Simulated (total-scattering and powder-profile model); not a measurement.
# V₂NiS₄: how vibrations blur the distances

V₂NiS₄, monoclinic, space group C2/m (No. 12); a = 12.141 Å, b = 3.233 Å, c = 5.844 Å and β = 116.0° (computed by DFT). G(r) was computed for X-rays from the same positions with three strengths of thermal motion, and cut at Q = 18 Å⁻¹.

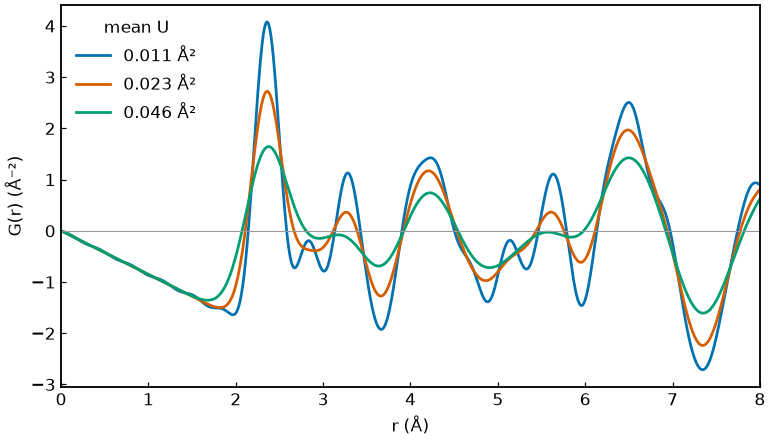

The highest peak shown, at 2.36 Å, sinks from 4.1 to 1.6 Å⁻² as the mean square displacement of the atoms (along one direction) goes from 0.011 to 0.046 Å². A pair's distance spreads by the displacements of both atoms, so its peak has the variance Uᵢ + Uⱼ; the number of pairs, and with it the area, stays. The model lets near neighbours move partly together, which keeps the first peaks sharper than the far ones. Whether V₂NiS₄ takes this structure at room conditions isn't tested here.
